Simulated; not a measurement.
# Charge state 0 of V_O (site 1) in Li5SbO5 (C2/m), part 2 of 2

Aim: the structure, spin and electronic states of V_O (site 1) in Li5SbO5 (C2/m) with charge 0. The model is a cell of 88 host atoms with 1 O taken out.

Plane-wave PAW DFT, PBEsol; relaxation and single points of a defect supercell.

So far: The structure; Geometry, PBEsol.

**3. Single point**

Level of this step: plane-wave PAW DFT, PBEsol; single point of a neutral defect supercell on the structure relaxed with PBEsol.

Defect states can disperse in a cell of this size, so the energy is taken again at a 2×2×2 shifted mesh, on the relaxed structure. This run also reports how far each state near the gap is spread.

The sampling is now a 2×2×2 shifted mesh.

The input, q0.point/input.yaml:

```yaml
crystal:
  checkpoint: "../q0.relax.run"
  host: checkpoint
basis:
  ecutwfc: 420
  xc_grid: 2
hamiltonian:
  xc: pbesol
kpoints:
  mp_grid: { grid: [2, 2, 2], shift: [0.5, 0.5, 0.5] }
scf:
  occupations: { method: fermi_dirac, width: 0.01 }
  max_iter: 100
output:
  forces: true
  eigenvalues: true
  charged_corrections:
    epsilon: [3.28, 3.42, 3.24]
    static_epsilon: [[14.06, 0.0, 0.71], [0.0, 11.71, 0.0], [0.71, 0.0, 10.3]]
    defect_position: [0.572513, 0.572513, 0.412881]
  eigenstates: { localisation: true }
  populations: true
  band_densities: [{ bands: [v1, v1] }, { bands: [c1, c1] }]
  write_density: true
  write_potential: true
  volumetric_format: npy
checkpoint:
  read: "../q0.relax.run"
  write: "../q0.point.run"
  compress: false
  write_wavefunctions: false
  write_every: 100000
```

Started as:

```
$ dft run input.yaml --threads 4 --pin off --max-ram 7536MiB --backend cpu --events-out ev --progress --plain --runs-dir out
```

Numbers of over 12 decimals in the logs are rounded to 6 here.

The log of the run:

```text
[...]
crystal.checkpoint: the structure is that of <dir>, a `relax` run, at its step 11: its result, under pbesol at a charge of 0 e; 87 atoms read, 0 with a starting moment; crystal.structure_sha256 for this input is
[...]
Crystal: 87 atoms, lattice volume = 855.080 Å³
Basis set: ecut = 420 eV, 16739 PW (Γ), exchange–correlation on 144×144×160 points (8 copies of the dense FFT grid, shifted against one another)
Bands: 324, of which v1, the nominal top of the filled ones, is band 237 counted from 1 (236 counted from 0)
Symmetry: 1 space group operations
[...]
k-points: 4 of 8 (time reversal used)
[...]
SCF iter   8: F=-81322.514915 eV  HF=-81322.514915 eV  |F-HF|=1.09e-8  |Δ(HF+E_count)|=   2.92e-8  Δρ=1.62e-6  dr2=2.47e-8  ethr=2.11e-11  ⟨swp⟩=7.8  Hψ=6433  notcnv=0
SCF 1 converged in 8 iterations: F = -81322.514915 eV  dr2 = 2.47e-8
[...]
SCF converged after 8 iterations
Free energy (F): -81322.514915 eV
[...]
Internal energy: -81322.514915 eV  (E = F + TS)
E sigma→0 (E₀):  -81322.514915 eV
Fermi energy:    7.245770 eV
[...]
--- Forces (eV/Å), atoms counted from 1 ---
  atom   1  Li     0.00986817     0.00033190     0.00386078
  atom   2  Li     0.00280088     0.00637293    -0.00483002
  [... 6 atoms left out ...]
  atom   9  O     -0.03255205     0.00622210    -0.02947941
  [... 15 atoms left out ...]
  atom  25  Li    -0.01229360    -0.02211468     0.00238522
  [... 21 atoms left out ...]
  atom  47  Li    -0.01679417     0.02502076     0.00454834
  [... 15 atoms left out ...]
  atom  63  O      0.04177611    -0.10773049    -0.02804204
  [... 3 atoms left out ...]
  atom  67  Li     0.00533988    -0.00154498     0.01750999
  atom  68  Li     0.00013886    -0.00479822     0.01305928
  [... 6 atoms left out ...]
  atom  75  O     -0.01329412    -0.00240344    -0.03729373
  [... 4 atoms left out ...]
  atom  80  Li    -0.00092259     0.00001232    -0.00157085
  [... 1 atom left out ...]
  atom  82  Sb     0.03901853     0.00636853    -0.01994931
  [... 3 atoms left out ...]
  atom  86  O      0.02109738    -0.00100171     0.04786590
  [... 1 atom left out ...]
  max |Σ_I F_I| component: 4.01e-5 eV/Å
--- Band table (eV) ---
[...]
[... further k-points left out ...]
--- Löwdin populations: 87 sites ---
  site symbol       q [e]
     0     Li      2.2587
     1     Li      2.2473
  [... 6 atoms left out ...]
     8      O      7.1126
  [... 15 atoms left out ...]
    24     Li      2.2881
  [... 21 atoms left out ...]
    46     Li      2.2769
  [... 15 atoms left out ...]
    62      O      6.9745
  [... 3 atoms left out ...]
    66     Li      2.2780
    67     Li      2.2761
  [... 6 atoms left out ...]
    74      O      7.0659
  [... 4 atoms left out ...]
    79     Li      2.2806
  [... 1 atom left out ...]
    81     Sb     13.5901
  [... 3 atoms left out ...]
    85      O      7.1110
  [... 1 atom left out ...]
  spilling = 0.009630 (of n_electrons = 474.000000)
--- Band densities, each state counted as filled ---
  window                                       electrons  max residual (eV)  cut levels
  bands: [v1, v1]                               2.000000             3.0e-9           0
  bands: [c1, c1]                               2.000000             3.9e-4           0
```

The job ended after 1.9 min (4 threads of Arm Neoverse V2, shared host; peak memory 5 GiB; 6.9 min of CPU time).

The column dr2 measures how far the density is from self-consistency, as an energy; F and HF (Harris–Foulkes) agree once it is small.

Under PBEsol at a 2×2×2 shifted mesh the largest force component on this structure is 0.11 eV/Å, so it isn't at rest in these settings.

States next to the filling edge at the first k-point, on the run's own zero (eigenstates.tsv). The participation number counts the atoms that a state is spread over, of 87; bands count from 0.

```tsv
spin	band	energy (eV)	occupation	participation	largest share on	share
both	231	4.720	2.00	28.3	O20	0.06
both	232	4.764	2.00	24.6	O22	0.12
both	233	4.775	2.00	28.8	O87	0.06
both	234	4.828	2.00	16.2	O22	0.14
both	235	4.913	2.00	8.4	O86	0.16
both	236	6.135	2.00	8.7	Sb82	0.22
both	237	8.509	0.00	50.2	Sb50	0.05
both	238	8.735	0.00	34.5	Sb39	0.07
both	239	9.001	0.00	28.9	Sb50	0.09
both	240	9.359	0.00	24.1	Sb82	0.10
both	241	9.674	0.00	18.8	Li68	0.15
```

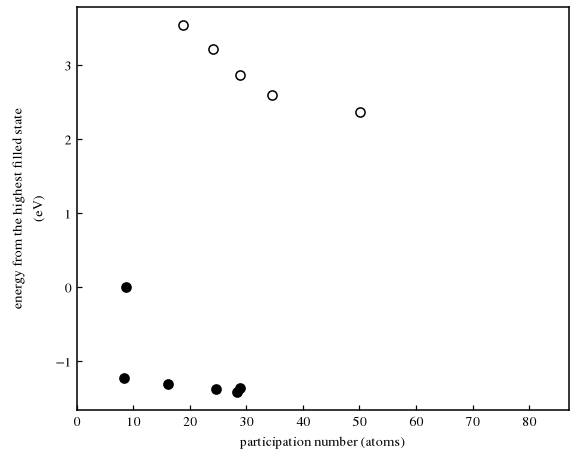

States next to the filling edge at the first k-point: energy against spread. Filled marks are occupied, open marks empty.

Under PBEsol at the first k-point of a 2×2×2 shifted mesh, the highest filled state is spread over 9 of 87 atoms, and the lowest empty one, 2.37 eV above it, is spread over 50 of 87 atoms.

Löwdin populations of the atoms near the centre, and their excess over far atoms of the same element, which can also hold differences between inequivalent host sites (the log counts sites from 0):

```tsv
atom	distance from the centre (Å)	electrons	excess
Sb82	1.77	13.590	0.709
Li67	2.04	2.278	0.018
Li68	2.15	2.276	0.016
Li25	2.18	2.288	0.028
Li47	2.24	2.277	0.017
Li80	2.29	2.281	0.021
O63	2.73	6.975	-0.075
O9	2.84	7.113	0.063
```

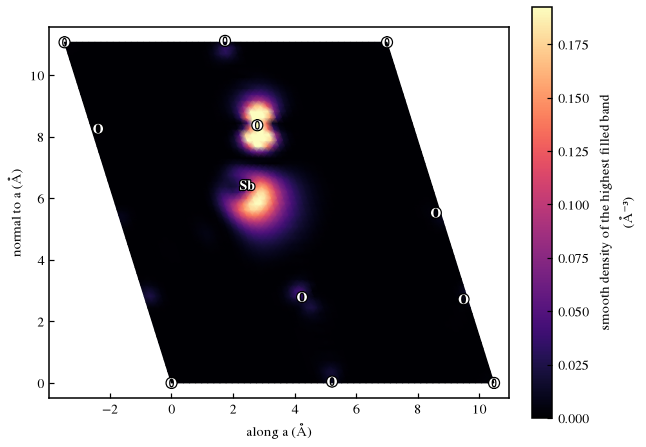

Smooth density of the highest filled band in the ac plane at fractional y = 0.573, through the centre, with atoms of O and Sb within 0.45 Å of it.

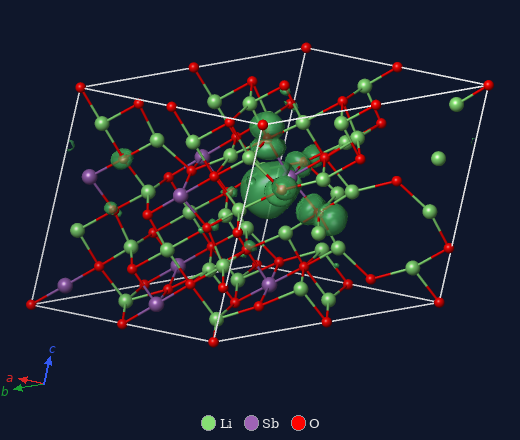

Surface of smooth density of the highest filled band = 0.022 Å⁻³, which holds about 70 % of the integral of its size. Bonds to atoms that aren't drawn are left out.

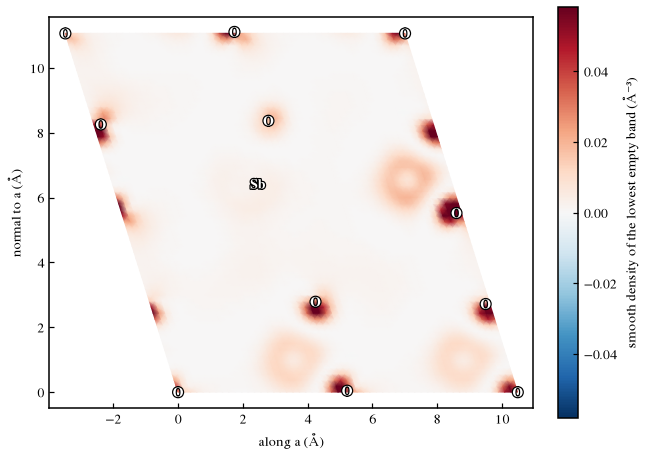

Smooth density of the lowest empty band in the ac plane at fractional y = 0.573, through the centre, with atoms of O and Sb within 0.45 Å of it.

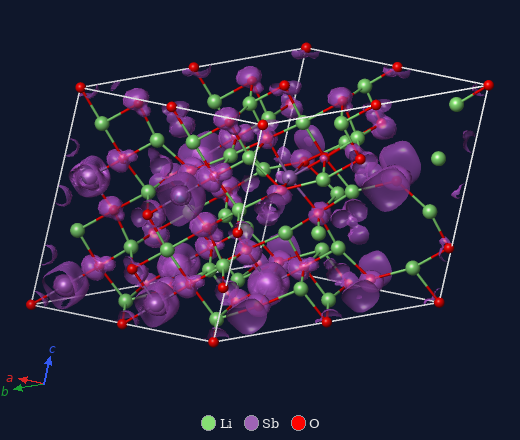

Surfaces of smooth density of the lowest empty band = ±0.0075 Å⁻³, which hold about 50 % of the integral of its size. The two colours are the two signs. Bonds to atoms that aren't drawn are left out.

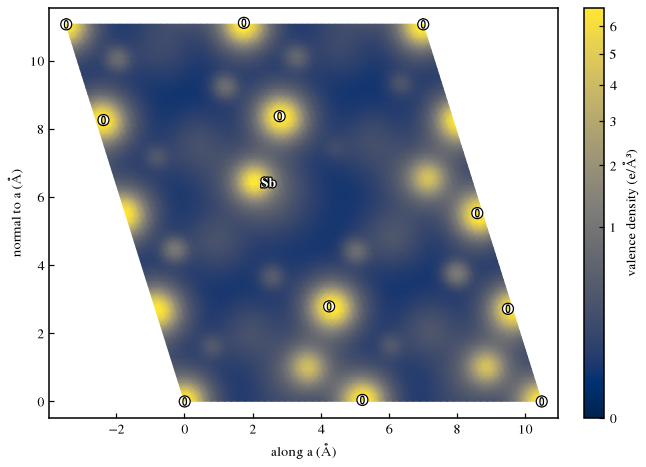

Valence density in the ac plane at fractional y = 0.573, through the centre, with atoms of O and Sb within 0.45 Å of it. It is the smooth field of the valence electrons, not physical close to the nuclei. The colour scale is stretched toward low values.

From the caveats of place-levels on the PBEsol run of this state at a 2×2×2 shifted mesh, each cut to its opening words:

- charge 0: the far atoms show a dipole or second moment of the defect's charge, for which the correction takes or leaves out 0.078 eV: further moments aren't read, and [...]
- charge 0: its displacements don't fall off away from the defect: farther atoms stand 0.02 Å off the host's places

**4. Results**

```yaml
charge: 0
total_moment: none, the run has no spin polarisation
energy_gained_in_the_first_finished_relaxation_of_this_state_as_set_up: 1.91 eV, from the randomly displaced start
largest_displacement_from_the_ideal_sites: 0.30 Å
atoms_nearest_to_the_centre: Sb 1.77, Li 2.04, Li 2.15, Li 2.18, Li 2.24, Li 2.29 Å
highest_filled_state_at_the_first_k_point: spread over 9 of 87 atoms
lowest_empty_state_at_the_first_k_point: 2.37 eV above it, spread over 50 of 87 atoms
```

In words: At charge 0 the cell relaxes by 1.91 eV from its start (a figure that depends in part on that start) in its first finished relaxation; after the last one (PBEsol) atoms stand up to 0.30 Å from the ideal sites; at the first k-point the highest filled state is spread over 9 of 87 atoms and the lowest empty one lies 2.37 eV above it. place-levels (PBEsol) holds charge 0 at 0 μB, and puts (+1/0) at 1.31 eV and (0/−1) at 3.13 eV (with band filling) above the valence top, with a gap of 3.13 eV. The energy fell by 1.908 eV from the randomly displaced start; against the sites as typed, O41 ends farthest off, by 0.30 Å. What this leaves open: the images are only 8.1 Å apart; PBEsol makes the gap too small and tends to spread out bound carriers; spin–orbit coupling, which can matter with heavy atoms, is left out; force components of up to 0.11 eV/Å remain in a run at the final settings.

[Logs are printed without paths, hosts, clocks, repeated set-up lines and the standing remarks that a program may print on its own settings, such as how far it seeks lower states.]

[Hosts, paths, dates, database ids (printed as entryN), source tags and the programs' standing remarks are cut or masked in the printed files.]

[A defect's name tells the site on which it was built; relaxed atoms can leave that site.]

[For some hosts the program warned that the k-mesh of the response run may be too coarse for force constants and the static dielectric constant; such warnings are not shown here.]
